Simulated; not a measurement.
Run report: SiBr₄, field-gradient calculation (part 1 of 2)

SiBr₄ (P2₁/c, 20 atoms in the cell), computed with DFT, PBE, plane-wave PAW, default files, scalar-relativistic, no spin polarisation.

The structure derives from an entry of the Crystallography Open Database. Figures and captions count atoms from 1; the log counts them from 0 in places.

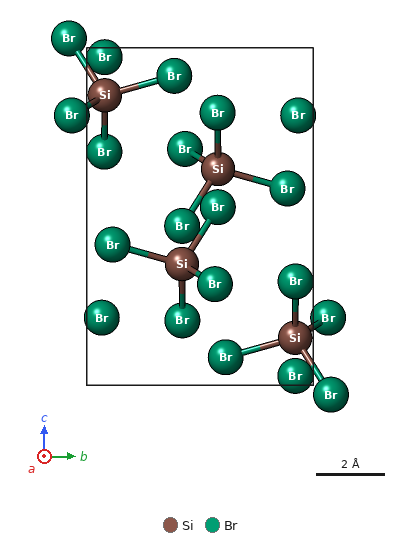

Fig. 1: The structure as given in the input (ball-and-stick view of the cell of the calculation, along the a axis; bonded neighbours outside the cell are drawn too).

## Input file
```yaml
crystal:
  lattice:
    - [10.1319, 0.0, 0.0]
    - [0.0, 6.7002, 0.0]
    - [-2.2448813154, 0.0, 9.9897738258]
  atoms:
    - { symbol: Si, position: [0.2458, 0.5798, 0.6408] }
    - { symbol: Si, position: [0.7542, 0.0798, 0.8592] }
    - { symbol: Si, position: [0.7542, 0.4202, 0.3592] }
    - { symbol: Si, position: [0.2458, 0.9202, 0.1408] }
    - { symbol: Br, position: [0.191587, 0.886384, 0.583029] }
    - { symbol: Br, position: [0.808413, 0.386384, 0.916971] }
    - { symbol: Br, position: [0.808413, 0.113616, 0.416971] }
    - { symbol: Br, position: [0.191587, 0.613616, 0.083029] }
    - { symbol: Br, position: [0.2945, 0.421193, 0.472209] }
    - { symbol: Br, position: [0.7055, 0.921193, 0.027791] }
    - { symbol: Br, position: [0.7055, 0.578807, 0.527791] }
    - { symbol: Br, position: [0.2945, 0.078807, 0.972209] }
    - { symbol: Br, position: [0.076449, 0.433943, 0.700362] }
    - { symbol: Br, position: [0.923551, 0.933943, 0.799638] }
    - { symbol: Br, position: [0.923551, 0.566057, 0.299638] }
    - { symbol: Br, position: [0.076449, 0.066057, 0.200362] }
    - { symbol: Br, position: [0.420504, 0.577761, 0.80772] }
    - { symbol: Br, position: [0.579496, 0.077761, 0.69228] }
    - { symbol: Br, position: [0.579496, 0.422239, 0.19228] }
    - { symbol: Br, position: [0.420504, 0.922239, 0.30772] }
kpoints:
  mp_grid: { grid: [3, 4, 3] }
scf:
  occupations: { method: fermi_dirac, width: 0.01 }
hamiltonian:
  xc: pbe
  pseudopotentials: { kind: paw }
output:
  forces: true
  stress: true
  populations: true
  efg: { quadrupole_moments_barn: { Br: 0.2579 }, contact_densities: true }
  write_density: true
  write_potential: true
  elf: true
  volumetric_format: npy
```

Command:
```bash
dft run input.yaml --threads 4 --pin off --max-ram 8192MiB --backend cpu --events-out ev --progress --plain --runs-dir out
```

## Log
```
Engine: dft, aarch64-unknown-linux-gnu
Pseudopotentials: kind: paw
Pseudopotential: Si, paw, valence charge 4, recommended cutoff 420 eV (normal), Si.paw
Pseudopotential: Br, paw, valence charge 7, recommended cutoff 420 eV (normal), Br.paw
Functional definition: PBE
  parameter kappa = 0.804
  parameter beta = 0.06672455060314922
  exchange = pbe_x(kappa = kappa, mu = beta*pi^2/3)
  correlation = pbe_c(beta = beta)
Crystal: 20 atoms, lattice volume = 678.163 Å³
Basis set: ecut = 420 eV, 13227 PW (Γ), exchange–correlation on 144×90×144 points (8 copies of the dense FFT grid, shifted against one another)
Bands: 84, of which v1, the nominal top of the filled ones, is band 64 counted from 1 (63 counted from 0)
Symmetry: 4 space group operations
Space group: P21/c (ITA 14), of the structure as read, at distance tolerance 8.8e-5 Å
k-points: 15 of 36
Non-local potential: Si, projectors of the file, l = 0: 2, l = 1: 2, l = 2: 2
Non-local potential: Br, projectors of the file, l = 0: 2, l = 1: 2, l = 2: 2
PAW form: soft (Blöchl's): semilocal exchange-correlation on the pseudo side does not see the compensation charge
PAW one-centre angular grid: Si, 110 points (default); XC on 64 Gauss nodes
PAW one-centre angular grid: Br, 110 points (default); XC on 64 Gauss nodes
Initial density: superposition of atomic densities (neutral atoms: chi_scale 0, normalization atom), corrected by the library's trained network
Initial wavefunctions: pseudopotential atomic-orbital guess
Functional: x = pbe(κ = 0.804, μ = 0.2195149727645171), c = pbe(β = 0.06672455060314922)
SCF iter   1: F=—  HF=-47090.094286 eV  |F-HF|=—  |Δ(HF+E_count)|=         —  Δρ=6.77e-4  dr2=3.08e-3  ethr=1.77e-3  ⟨swp⟩=8.5  Hψ=6619  notcnv=0  defer=56
preconditioner: auto → Resta (q_TF=auto, 2.066 Å⁻¹)  ε∞=3.1  [insulator: Δε(μ)=4.277 eV  Ē_g=11.067 eV  σ=0.010 eV  W_gap=1.00  n_scr=96 (ndim 8)  ℏωp=16.1 eV  f_vac=0.036  D(μ)=0.00/eV (n_scr^D=0)  ε∞_Penn≈3.1]
SCF iter   2: F=—  HF=-47090.093683 eV  |F-HF|=—  |Δ(HF+E_count)|=   6.03e-4  Δρ=3.36e-4  dr2=8.59e-4  ethr=2.41e-6  ⟨swp⟩=3.3  Hψ=3165  notcnv=0  defer=240
SCF iter   3: F=—  HF=-47090.094161 eV  |F-HF|=—  |Δ(HF+E_count)|=   4.78e-4  Δρ=1.71e-4  dr2=1.23e-4  ethr=6.71e-7  ⟨swp⟩=2.0  Hψ=1514  notcnv=0  defer=240
SCF iter   4: F=—  HF=-47090.094494 eV  |F-HF|=—  |Δ(HF+E_count)|=   3.32e-4  Δρ=3.83e-5  dr2=1.77e-5  ethr=9.64e-8  ⟨swp⟩=2.0  Hψ=1980  notcnv=0  defer=240
SCF iter   5: F=—  HF=-47090.094644 eV  |F-HF|=—  |Δ(HF+E_count)|=   1.50e-4  Δρ=8.93e-6  dr2=1.10e-6  ethr=1.38e-8  ⟨swp⟩=2.0  Hψ=1675  notcnv=0  defer=240
SCF iter   6: F=-47090.094645 eV  HF=-47090.094645 eV  |F-HF|=1.55e-8  |Δ(HF+E_count)|=   7.61e-7  Δρ=1.61e-6  dr2=2.97e-8  ethr=7.81e-11  ⟨swp⟩=22.9  Hψ=12839  notcnv=0
SCF 1 converged in 6 iterations: F = -47090.094645 eV  dr2 = 2.97e-8
  greatest PAW one-centre occupation: 0.919 electrons in one spin orbital (limit 2), on the Br atom at site 15 (counted from 0), in its partial waves of l = 0
```

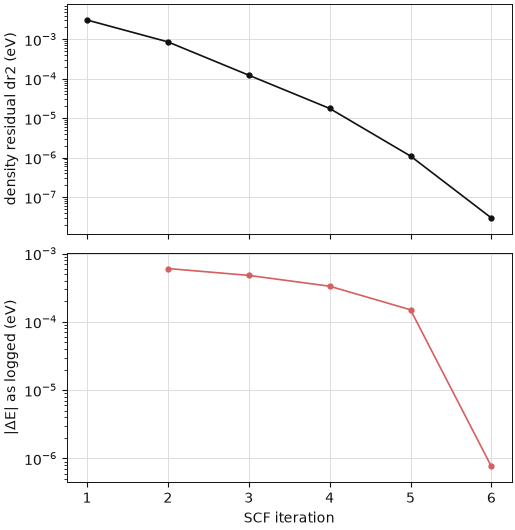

Fig. 2: Convergence of the self-consistent field: density residual dr2 and size of the energy change against the SCF iteration. The residual falls at every step.

```
SCF converged after 6 iterations
Free energy (F): -47090.094645 eV
Harris-Foulkes:  -47090.094645 eV  (|F-HF|=1.55e-8)
Internal energy: -47090.094645 eV  (E = F + TS)
E sigma→0 (E₀):  -47090.094645 eV
Fermi energy:    2.846544 eV
--- Per-component energies (eV) ---
  E_band       = -539.059751
  E_kinetic    = 2305.044244
  E_local      = -4504.993686  (includes V_loc(G=0)·N_el)
  E_nonlocal   = 1227.931652
  E_hartree    = 1235.119963
  E_xc         = -4449.516587
  E_vxc        = -1839.620280  (∫ρ·V_xc dr)
  E_paw        = -37999.467289  (= ΣΔE_a)
  E_vpaw       = -197.661559  (= ΣTr[D̂ρ^β])
  E_aug_tail   = 0.000019  (compensation charges beyond the density's cutoff)
  E_ewald      = -4904.212960
  E_smearing   = -0.000000  (= −TS)
  E_closure    = 0.000000  (closes the sum)
  Σ components = -47090.094645   (vs F -47090.094645, Δ=0.00e0)
--- Forces (eV/Å), atoms counted from 1 ---
  atom   1  Si     0.02045987    -0.01538632     0.01328901
  atom   2  Si    -0.02045987    -0.01538632    -0.01328901
  atom   3  Si    -0.02045987     0.01538632    -0.01328901
  atom   4  Si     0.02045987     0.01538632     0.01328901
  atom   5  Br    -0.12141053     0.57655919    -0.14260518
  atom   6  Br     0.12141053     0.57655919     0.14260518
  atom   7  Br     0.12141053    -0.57655919     0.14260518
  atom   8  Br    -0.12141053    -0.57655919    -0.14260518
  atom   9  Br     0.27925758    -0.30424804    -0.44198259
  atom  10  Br    -0.27925758    -0.30424804     0.44198259
  atom  11  Br    -0.27925758     0.30424804     0.44198259
  atom  12  Br     0.27925758     0.30424804    -0.44198259
  atom  13  Br    -0.45235858    -0.27495094     0.16185597
  atom  14  Br     0.45235858    -0.27495094    -0.16185597
  atom  15  Br     0.45235858     0.27495094    -0.16185597
  atom  16  Br    -0.45235858     0.27495094     0.16185597
  atom  17  Br     0.40069286    -0.02221759     0.44400477
  atom  18  Br    -0.40069286    -0.02221759    -0.44400477
  atom  19  Br    -0.40069286     0.02221759    -0.44400477
  atom  20  Br     0.40069286     0.02221759     0.44400477
  max |Σ_I F_I| component: 1.67e-16 eV/Å
--- Stress (GPa, compression-positive) ---
        2.714538       0.000000       0.009991
        0.000000       2.694282      -0.000000
        0.009990      -0.000000       2.712351
  P = ⅓ Tr σ = 2.7071 GPa (27.071 kbar)
--- PAW observables at the nuclei: V_zz in 10²¹ V/m², potentials from the cell's mean, atoms counted from 1 ---
  atom   1  Si V_zz =    -0.021305   η = 0.8042   by run symmetry: allowed
            electrostatic potential = -1352.423053 V   contact ρ = 12808.096062 e/Å³
  atom   2  Si V_zz =    -0.021305   η = 0.8042   by run symmetry: allowed
            electrostatic potential = -1352.423053 V   contact ρ = 12808.096062 e/Å³
  atom   3  Si V_zz =    -0.021305   η = 0.8042   by run symmetry: allowed
            electrostatic potential = -1352.423053 V   contact ρ = 12808.096062 e/Å³
  atom   4  Si V_zz =    -0.021305   η = 0.8042   by run symmetry: allowed
            electrostatic potential = -1352.423053 V   contact ρ = 12808.096062 e/Å³
  atom   5  Br V_zz =   +47.873192   η = 0.0111   by run symmetry: allowed   C_q = +298.5370 MHz
            electrostatic potential = -4903.769041 V   contact ρ = 293245.011232 e/Å³
  atom   6  Br V_zz =   +47.873192   η = 0.0111   by run symmetry: allowed   C_q = +298.5370 MHz
            electrostatic potential = -4903.769041 V   contact ρ = 293245.011232 e/Å³
  atom   7  Br V_zz =   +47.873192   η = 0.0111   by run symmetry: allowed   C_q = +298.5370 MHz
            electrostatic potential = -4903.769041 V   contact ρ = 293245.011232 e/Å³
  atom   8  Br V_zz =   +47.873192   η = 0.0111   by run symmetry: allowed   C_q = +298.5370 MHz
            electrostatic potential = -4903.769041 V   contact ρ = 293245.011232 e/Å³
  atom   9  Br V_zz =   +48.116607   η = 0.0219   by run symmetry: allowed   C_q = +300.0549 MHz
            electrostatic potential = -4903.789917 V   contact ρ = 293244.952651 e/Å³
  atom  10  Br V_zz =   +48.116607   η = 0.0219   by run symmetry: allowed   C_q = +300.0549 MHz
            electrostatic potential = -4903.789917 V   contact ρ = 293244.952651 e/Å³
  atom  11  Br V_zz =   +48.116607   η = 0.0219   by run symmetry: allowed   C_q = +300.0549 MHz
            electrostatic potential = -4903.789917 V   contact ρ = 293244.952651 e/Å³
  atom  12  Br V_zz =   +48.116607   η = 0.0219   by run symmetry: allowed   C_q = +300.0549 MHz
            electrostatic potential = -4903.789917 V   contact ρ = 293244.952651 e/Å³
  atom  13  Br V_zz =   +47.810194   η = 0.0144   by run symmetry: allowed   C_q = +298.1441 MHz
            electrostatic potential = -4903.774663 V   contact ρ = 293245.298990 e/Å³
  atom  14  Br V_zz =   +47.810194   η = 0.0144   by run symmetry: allowed   C_q = +298.1441 MHz
            electrostatic potential = -4903.774663 V   contact ρ = 293245.298990 e/Å³
  atom  15  Br V_zz =   +47.810194   η = 0.0144   by run symmetry: allowed   C_q = +298.1441 MHz
            electrostatic potential = -4903.774663 V   contact ρ = 293245.298990 e/Å³
  atom  16  Br V_zz =   +47.810194   η = 0.0144   by run symmetry: allowed   C_q = +298.1441 MHz
            electrostatic potential = -4903.774663 V   contact ρ = 293245.298990 e/Å³
  atom  17  Br V_zz =   +48.232637   η = 0.0237   by run symmetry: allowed   C_q = +300.7784 MHz
            electrostatic potential = -4903.795506 V   contact ρ = 293244.848014 e/Å³
  atom  18  Br V_zz =   +48.232637   η = 0.0237   by run symmetry: allowed   C_q = +300.7784 MHz
            electrostatic potential = -4903.795506 V   contact ρ = 293244.848014 e/Å³
  atom  19  Br V_zz =   +48.232637   η = 0.0237   by run symmetry: allowed   C_q = +300.7784 MHz
            electrostatic potential = -4903.795506 V   contact ρ = 293244.848014 e/Å³
  atom  20  Br V_zz =   +48.232637   η = 0.0237   by run symmetry: allowed   C_q = +300.7784 MHz
            electrostatic potential = -4903.795506 V   contact ρ = 293244.848014 e/Å³
--- Band table (eV; the first three rows and the last of 15) ---
  k-point 0: bands = ["-13.9402", "-13.7891", "-13.7817", "-13.7633", "-12.8723", "-12.8638", "-12.8447", "-12.8067", "-12.8024", "-12.7747", "-12.7594", "-12.7560", "-12.7457", "-12.7371", "-12.7257", "-12.7155", "-5.9086", "-5.7662", "-5.7510", "-5.7200", "-2.9682", "-2.8635", "-2.8120", "-2.7816", "-2.7496", "-2.7291", "-2.7233", "-2.6657", "-2.6542", "-2.6166", "-2.5060", "-2.4503", "-1.1235", "-1.0721", "-0.9744", "-0.9266", "-0.9040", "-0.8274", "-0.8116", "-0.7531", "-0.6288", "-0.5434", "-0.4184", "-0.3797", "-0.3288", "-0.2649", "-0.2162", "-0.1840", "-0.1329", "-0.0124", "-0.0032", "0.1716", "0.2643", "0.2680", "0.2760", "0.3327", "0.3808", "0.3884", "0.4645", "0.5066", "0.5081", "0.6104", "0.6274", "0.6298", "4.9810", "5.2820", "5.4154", "5.4443", "6.5038", "6.5122", "6.5556", "6.6205", "6.6997", "6.7884", "6.9148", "6.9574", "7.0524", "7.1087", "7.2103", "7.2734", "7.6480", "8.5704", "8.8287", "8.9452"]
  k-point 1: bands = ["-13.9089", "-13.8357", "-13.7781", "-13.7594", "-12.8611", "-12.8510", "-12.8278", "-12.7974", "-12.7969", "-12.7880", "-12.7613", "-12.7556", "-12.7478", "-12.7444", "-12.7388", "-12.7258", "-5.8747", "-5.8036", "-5.7420", "-5.7262", "-2.9450", "-2.8789", "-2.8508", "-2.8060", "-2.7715", "-2.7226", "-2.7019", "-2.6790", "-2.6147", "-2.6110", "-2.5013", "-2.4829", "-1.0579", "-1.0508", "-1.0210", "-0.9388", "-0.8537", "-0.8520", "-0.7322", "-0.7067", "-0.6390", "-0.5158", "-0.4610", "-0.4368", "-0.3437", "-0.2160", "-0.1568", "-0.1252", "-0.0898", "-0.0316", "0.0847", "0.1206", "0.1544", "0.1919", "0.2731", "0.3530", "0.3941", "0.4102", "0.4291", "0.4727", "0.4948", "0.5337", "0.6137", "0.6148", "5.1885", "5.3180", "5.4048", "5.4112", "6.4947", "6.5393", "6.5629", "6.5876", "6.7469", "6.7789", "6.8674", "6.8909", "6.9550", "7.0801", "7.1627", "7.2935", "7.7776", "8.2745", "8.9326", "9.1445"]
```

Time and hardware: the run behind this (20 atoms in its input) took 51 s of wall time on 4 threads of Arm Neoverse N1, with a peak memory of 1.8 GiB. The host was shared, so the time is rough. The program was a development build.
